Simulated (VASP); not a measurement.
# K2CdSe2O6 under several levels and settings

Aim: see what K2CdSe2O6 gives as the level of theory, the job and the settings change. The steps: reference run, self-consistent run (SCAN, through ASE) and relaxing cell and atoms (PBE + D3, atoms displaced). The start is a cell from a database of measured crystal structures.

Calculated with VASP 6.6.1; PBE; plane waves and PAW (Cd, Se, K_sv, O), in the first sound run; inputs show where later runs differ.

## (1) The structure

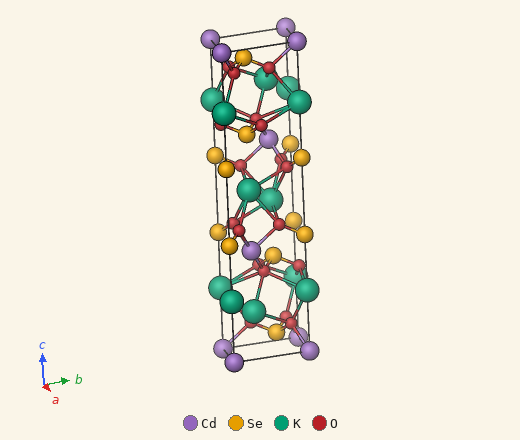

The cell as given, slightly off an axis (cadmium purple, selenium orange, potassium teal, oxygen red). This picture shows the conventional cell, with its axes. Bonds to atoms that aren't drawn are left out. Some periodic images of atoms are drawn too.

Coordinates:

```
Cd Se K O
1.0
     2.84875    1.64473    6.31620
    -2.84875    1.64473    6.31620
     0.00000   -3.28945    6.31620
Cd Se K O
1 2 2 6
Direct
  0.00000 0.00000 0.00000
  0.37603 0.37603 0.37603
  0.62397 0.62397 0.62397
  0.19607 0.19607 0.19607
  0.80393 0.80393 0.80393
  0.25804 0.25804 0.72374
  0.72374 0.25804 0.25804
  0.25804 0.72374 0.25804
  0.27626 0.74196 0.74196
  0.74196 0.74196 0.27626
  0.74196 0.27626 0.74196
```

## (2) Reference run

A single point gives energy, forces and stress at these settings. PBE, the usual starting point, adds the gradient of the density.

Contents of INCAR:

```
SYSTEM = K2CdSe2O6
PREC = Accurate
ENCUT = 520
EDIFF = 1E-06
NELM = 100
ISMEAR = -1
SIGMA = 0.05
LREAL = .FALSE.
ALGO = Normal
GGA = PE
NBANDS = 50
LORBIT = 11
LWAVE = .FALSE.
LCHARG = .FALSE.
KPAR = 4
ISIF = 2
```

Contents of POSCAR:

```
K2CdSe2O6
1.0
    2.8487500000      1.6447265794      6.3162000000
   -2.8487500000      1.6447265794      6.3162000000
    0.0000000000     -3.2894531587      6.3162000000
Cd Se K O
1 2 2 6
Direct
    0.0000000000      0.0000000000      0.0000000000
    0.3760333333      0.3760333333      0.3760333333
    0.6239666667      0.6239666667      0.6239666667
    0.1960733333      0.1960733333      0.1960733333
    0.8039266667      0.8039266667      0.8039266667
    0.2580400000      0.2580400000      0.7237400000
    0.7237400000      0.2580400000      0.2580400000
    0.2580400000      0.7237400000      0.2580400000
    0.2762600000      0.7419600000      0.7419600000
    0.7419600000      0.7419600000      0.2762600000
    0.7419600000      0.2762600000      0.7419600000
```

Contents of KPOINTS:

```
Automatic mesh
0
Gamma
6 6 6
0 0 0
```

The projector-augmented-wave data sets are Cd, Se, K_sv and O (PBE family, release 64).

On the command line:

```
$ mpirun -np 4 vasp_std
```

Output:

```text
[banner, memory and clock lines left out]
running    4 mpi-ranks, on    1 nodes
 distrk:  each k-point on    1 cores,    4 groups
 distr:  one band on    1 cores,    1 groups

 POSCAR found type information on POSCAR CdSeK O
 POSCAR found :  4 types and      11 ions
 LDA part: xc-table for (Slater+PW92), standard interpolation
 POSCAR, INCAR and KPOINTS ok, starting setup
 FFT: planning ... GRIDC
 FFT: planning ... GRID_SOFT
 FFT: planning ... GRID
 WAVECAR not read
 entering main loop
       N       E                     dE             d eps       ncg     rms          rms(c)
DAV:   1     0.632361087425E+03    0.63236E+03   -0.40196E+04  3208   0.148E+03
DAV:   2    -0.115494870442E+02   -0.64391E+03   -0.62064E+03  3866   0.389E+02
DAV:   3    -0.629337045102E+02   -0.51384E+02   -0.50936E+02  4176   0.108E+02
DAV:   4    -0.647765588091E+02   -0.18429E+01   -0.18364E+01  4648   0.167E+01
DAV:   5    -0.648272476951E+02   -0.50689E-01   -0.50662E-01  4688   0.253E+00    0.279E+01
DAV:   6    -0.533559242443E+02    0.11471E+02   -0.47308E+01  4076   0.463E+01    0.139E+01
DAV:   7    -0.535249086302E+02   -0.16898E+00   -0.51182E+00  3824   0.108E+01    0.765E+00
DAV:   8    -0.534379333478E+02    0.86975E-01   -0.86686E-01  3812   0.459E+00    0.216E+00
DAV:   9    -0.533995391047E+02    0.38394E-01   -0.13219E-01  4000   0.201E+00    0.531E-01
DAV:  10    -0.534023260378E+02   -0.27869E-02   -0.26699E-02  3856   0.846E-01    0.168E-01
DAV:  11    -0.534027189085E+02   -0.39287E-03   -0.12719E-03  5048   0.192E-01    0.818E-02
DAV:  12    -0.534029481520E+02   -0.22924E-03   -0.40577E-04  3800   0.106E-01    0.229E-02
DAV:  13    -0.534029562809E+02   -0.81290E-05   -0.48687E-05  4072   0.351E-02    0.106E-02
DAV:  14    -0.534029610793E+02   -0.47984E-05   -0.80621E-06  3872   0.133E-02    0.460E-03
DAV:  15    -0.534029616912E+02   -0.61187E-06   -0.91443E-07  2856   0.473E-03
   1 F= -.53402962E+02 E0= -.53402962E+02  d E =-.152933E-10
```

The job ended after 2.1 min (4 MPI ranks of AMD EPYC 7R43, shared host; peak memory 2.1 GiB; 8.2 min of CPU time).

Lines that name or quote the potential files are left out of all logs, and their timing lines are given in words.

From OUTCAR (step 2):

```text
ion  position               nearest neighbor table
   1  0.000  0.000  0.000-   7 2.32   8 2.32   9 2.32  11 2.32  10 2.32   6 2.32   4 3.72   5 3.72

  LATTYP: Found a trigonal (rhomboedric) cell.
 ALAT       =     7.1214383746
 COS(alpha) =     0.6799607595

 Subroutine GETGRP returns: Found 12 space group operations
 (whereof 12 operations were pure point group operations)

The static configuration has the point symmetry D_3d.

 Found     32 irreducible k-points:

   k-points           NKPTS =     32   k-points in BZ     NKDIM =     32   number of bands    NBANDS=     50

   dimension x,y,z NGX =    54 NGY =   54 NGZ =   54
   dimension x,y,z NGXF=   108 NGYF=  108 NGZF=  108

   ENCUT  =  520.0 eV  38.22 Ry    6.18 a.u.  13.24 13.24 13.24*2*pi/ulx,y,z

   NELECT =      78.0000    total number of electrons

 k-points in reciprocal lattice and weights: Automatic mesh
   0.00000000  0.00000000  0.00000000       0.005
   0.16666667 -0.00000000  0.00000000       0.028
   0.33333333 -0.00000000  0.00000000       0.028
   0.50000000 -0.00000000  0.00000000       0.014
   0.16666667  0.16666667  0.00000000       0.028
   0.33333333  0.16666667  0.00000000       0.056
   0.50000000  0.16666667  0.00000000       0.056
  -0.33333333  0.16666667  0.00000000       0.056
  -0.16666667  0.16666667  0.00000000       0.028
[...]
-0.33333333  0.50000000  0.33333333       0.028
   0.50000000  0.50000000  0.50000000       0.005

 average (electrostatic) potential at core
       1 -38.4684       2 -58.6554       3 -58.6554       4 -34.5378       5 -34.5378
       6 -73.2692       7 -73.2692       8 -73.2692       9 -73.2692      10 -73.2692
      11 -73.2692

 E-fermi :   1.9437

 k-point     1 :       0.0000    0.0000    0.0000
  band No.  band energies     occupation
    ...
     35       0.2042      2.00000
     36       0.3208      2.00000
     37       0.3208      2.00000
     38       0.3603      2.00000
     39       0.3749      2.00000
     40       4.5286      0.00000
     41       5.4475      0.00000
     42       5.4475      0.00000
     43       6.0937      0.00000
     44       6.6998      0.00000
    ...

 k-point     2 :       0.1667   -0.0000    0.0000
  band No.  band energies     occupation
    ...
     35       0.0197      2.00000
     36       0.1325      2.00000
     37       0.2435      2.00000
     38       0.3359      2.00000
     39       0.5000      2.00000
     40       4.8234      0.00000
     41       5.4435      0.00000
     42       5.4660      0.00000
     43       6.4053      0.00000
     44       6.8583      0.00000
    ...

 k-point     3 :       0.3333   -0.0000    0.0000
  band No.  band energies     occupation
    ...
     35      -0.0045      2.00000
     36       0.0694      2.00000
     37       0.1652      2.00000
     38       0.3359      2.00000
     39       0.6321      2.00000
     40       5.1558      0.00000
     41       5.4804      0.00000
     42       5.9754      0.00000
     43       6.8626      0.00000
     44       7.1542      0.00000
    ...

  Total        7.7696361      7.7696361      5.0657130      0.0000000      0.0000000      0.0000000
  in kB       70.1061453     70.1061453     45.7083968      0.0000000      0.0000000      0.0000000
  external PRESSURE =      61.9735625 kB  Pullay stress =       0.0000000 kB

  energy-cutoff  :      520.00
  volume of cell :      177.56
      direct lattice vectors                 reciprocal lattice vectors
     2.848750000  1.644726579  6.316200000     0.175515577  0.101333966  0.052774347
    -2.848750000  1.644726579  6.316200000    -0.175515577  0.101333966  0.052774347
     0.000000000 -3.289453159  6.316200000     0.000000000 -0.202667931  0.052774347

 POSITION                                       TOTAL-FORCE (eV/Angst)
 -----------------------------------------------------------------------------------
      0.00000      0.00000      0.00000        -0.000000     -0.000000     -0.000000
      0.00000      0.00000      7.12531         0.000000     -0.000000     -1.693589
      0.00000      0.00000     11.82329         0.000000      0.000000      1.693589
      0.00000      0.00000      3.71532         0.000000      0.000000      0.030792
      0.00000      0.00000     15.23328         0.000000     -0.000000     -0.030792
      0.00000     -1.53190      7.83095         0.000000     -1.047332      0.691629
      1.32666      0.76595      7.83095         0.907016      0.523666      0.691629
     -1.32666      0.76595      7.83095        -0.907016      0.523666      0.691629
     -1.32666     -0.76595     11.11765        -0.907016     -0.523666     -0.691629
      0.00000      1.53190     11.11765         0.000000      1.047332     -0.691629
      1.32666     -0.76595     11.11765         0.907016     -0.523666     -0.691629
 -----------------------------------------------------------------------------------
    total drift:                               -0.000000     -0.000000      0.000000

  FREE ENERGIE OF THE ION-ELECTRON SYSTEM (eV)
  ---------------------------------------------------
  free  energy   TOTEN  =       -53.4029616912 eV

  energy  without entropy=      -53.4029616912  energy(sigma->0) =      -53.40296169

 total charge
# of ion       s       p       d       tot
------------------------------------------
    1        0.298   0.244   9.665  10.207
    2        1.461   2.120   0.442   4.023
    3        1.461   2.120   0.442   4.023
    4        1.955   5.585   0.024   7.564
    5        1.955   5.585   0.024   7.564
    6        1.582   3.454   0.000   5.036
    7        1.582   3.454   0.000   5.036
    8        1.582   3.454   0.000   5.036
    9        1.582   3.454   0.000   5.036
   10        1.582   3.454   0.000   5.036
   11        1.582   3.454   0.000   5.036
--------------------------------------------------
tot         16.625  36.380  10.596  63.601

[... 3 further parts left out ...]
```

The gap is read on the k-mesh alone, so it is an upper bound where the band edges lie off the mesh. At this level the cell is under a pressure of 6.2 GPa, so at these settings it is away from equilibrium.

This step gave:

| Item | Value |
| --- | --- |
| SCF cycles | 15 |
| electrons | 78 |
| bands | 50 |
| irreducible k-points | 32 |
| symmetry operations | 12 |
| free energy (TOTEN) | -53.4030 eV |
| Fermi energy | 1.944 eV |
| pressure | 6.197 GPa |
| metallic | no |
| valence top at k | -0.3333, 0.3333, 0 |
| conduction bottom at k | 0, 0, 0 |
| least direct gap at k | 0, 0, 0 |
| gap on the k-mesh | 3.820 eV |
| least direct gap on the k-mesh | 4.154 eV |

Force by atom:

| atom | x (eV/Å) | y (eV/Å) | z (eV/Å) | size |
| --- | --- | --- | --- | --- |
| Cd1 | 0.00 | 0.00 | 0.00 | 0.00 |
| Se2 | 0.00 | 0.00 | -1.69 | 1.69 |
| Se3 | 0.00 | 0.00 | 1.69 | 1.69 |
| K4 | 0.00 | 0.00 | 0.03 | 0.03 |
| K5 | 0.00 | 0.00 | -0.03 | 0.03 |
| O6 | 0.00 | -1.05 | 0.69 | 1.26 |
| O7 | 0.91 | 0.52 | 0.69 | 1.26 |
| O8 | -0.91 | 0.52 | 0.69 | 1.26 |
| O9 | -0.91 | -0.52 | -0.69 | 1.26 |
| O10 | 0.00 | 1.05 | -0.69 | 1.26 |
| O11 | 0.91 | -0.52 | -0.69 | 1.26 |

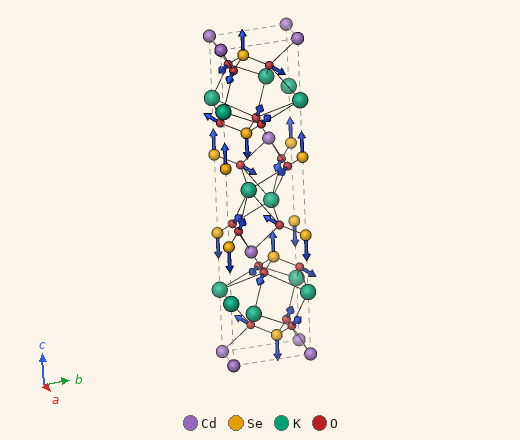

Force as arrows, the longest 1.69 eV/Å. Bonds to atoms that aren't drawn are left out. Some periodic images of atoms are drawn too.

The pressure is 6.20 GPa and the largest force 1.694 eV/Å, so the cell is not at a minimum at these settings.

(Part 1 of 2 ends here.)

[Lines on the potential files, build, host, timing and source positions are cut from VASP's logs without a mark.]

[Logs are printed without paths, hosts, clocks, repeated set-up lines and the standing remarks that a program may print on its own settings, such as how far it seeks lower states.]

[Hosts, paths, dates, database ids (printed as entryN), source tags and the programs' standing remarks are cut or masked in the printed files.]

[A measured line is paired with the nearest computed mode of its activity, which favours agreement.]

[In band tables of VASP the shares of atoms and orbitals are scaled to a sum of 1 inside the atoms' spheres.]
